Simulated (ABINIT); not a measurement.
# Phonon dispersion of Al

Al in the cubic space group Im3̄m, with a = 3.187 Å. The phonons were computed with LDA in ABINIT from force constants that density-functional perturbation theory gave on 4 × 4 × 4 wavevectors (a plane-wave cutoff of 435 eV and 16 × 16 × 16 k-points), at the computed lattice constants.

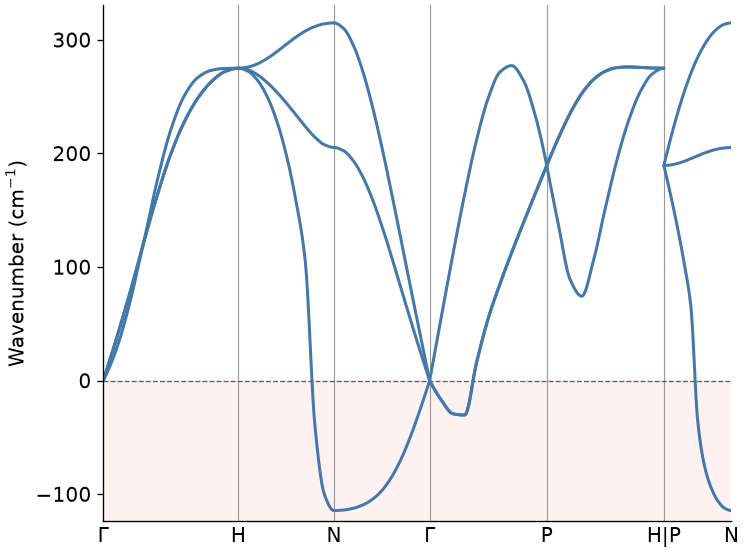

What lies below zero in the plot are imaginary frequencies. Two branches dip below zero; the softest mode has 114i cm⁻¹, at N. In the harmonic approximation the energy therefore falls when the atoms are displaced along that mode, so this structure of Al isn't a minimum of the energy with LDA. Whether the structure survives at higher temperature isn't settled by this: that takes anharmonic calculations.

Al normally takes another structure (Fm3̄m).

The underlying crystal structure is not the ambient form of Al, or its cell was measured under non-ambient conditions.

Measured cost of this study's runs, whether or not they are used above (ABINIT, LDA, Al, 1 atom, k-mesh 16×16×16, cutoff 16 Ha), on shared hosts:

| run | q-mesh | hardware | wall time |
| --- | --- | --- | --- |
| single point | – | 2 MPI ranks of Arm Neoverse N1 | 6.5 s |
| phonons by linear response | 4×4×4 | 2 MPI ranks of Arm Neoverse N1 | 15 min |
| phonon dispersion | 4×4×4 | 1 thread of Arm Neoverse N1 | 0.57 s |

Each time is that of one step. Some steps read the files of earlier runs, which need not all be listed here.
